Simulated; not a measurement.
# H on the O site in SrO: how the atoms around it move

H on the O site in SrO, a crystal with space group Fm3̄m: neutral, in a supercell of 54 atoms whose total spin moment was set to 1 μB. The atoms were relaxed with r²SCAN.

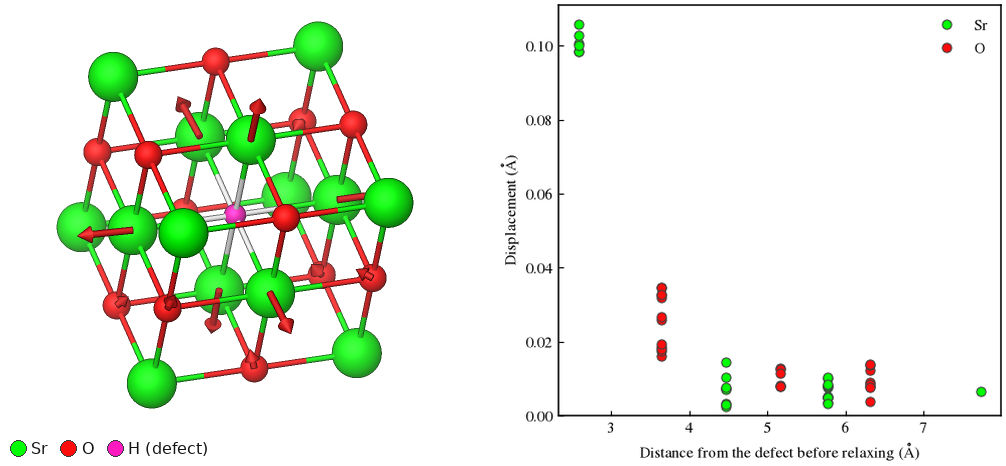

Left: the surroundings of the defect before relaxing, with arrows 14 times as long as the displacements. Right: how far each other atom moves.

The nearest neighbours of the H atom are six Sr. Their distance from it grows from 2.58 to 2.68 Å on average. The largest displacement of another atom is 0.11 Å; beyond 5.5 Å, half the shortest distance between a defect and its periodic image, no atom moves by more than 0.02 Å.

Run time: 8.8 min on 4 threads of Arm Neoverse V2, shared host (relaxation of atoms, r2SCAN, spin-polarised, Sr27HO26, 54 atoms, k-mesh 1×1×1, cutoff 500 eV).
